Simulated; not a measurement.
# Hf on the Zn site in ZnO: how the atoms around it move

Hf on the Zn site in ZnO, a crystal with space group P6₃mc: charge state +1, in a supercell of 72 atoms whose total spin moment was set to 1 μB. The atoms were relaxed with r²SCAN.

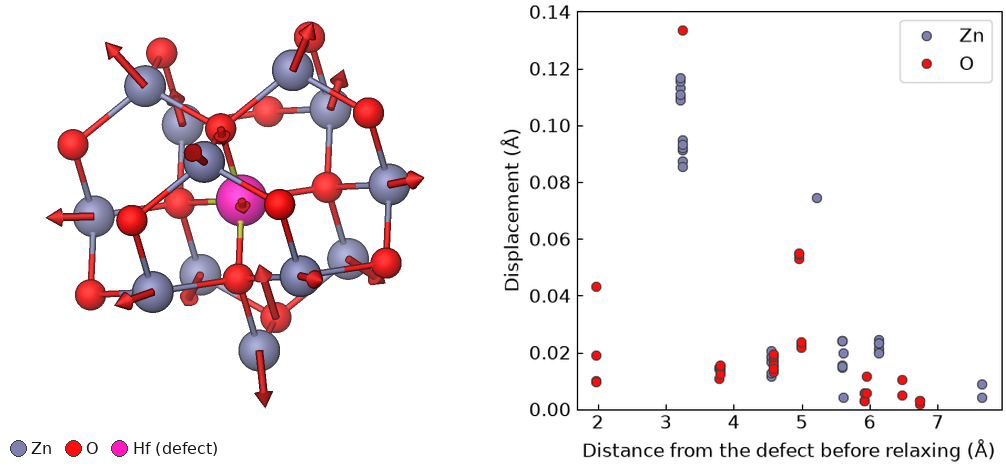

Left: the surroundings of the defect before relaxing, with arrows 11 times as long as the displacements. Right: how far each other atom moves.

The nearest neighbours of the Hf atom are four O. Their distance from it stays at 1.97 Å. The largest displacement of another atom is 0.13 Å; beyond 4.9 Å, half the shortest distance between a defect and its periodic image, no atom moves by more than 0.08 Å.

The run (relaxation of atoms, r2SCAN, spin-polarised, HfZn35O36, 72 atoms, charge +1, k-mesh 1×1×1, cutoff 500 eV) took 6.2 min on 4 threads of Arm Neoverse V2, shared host.
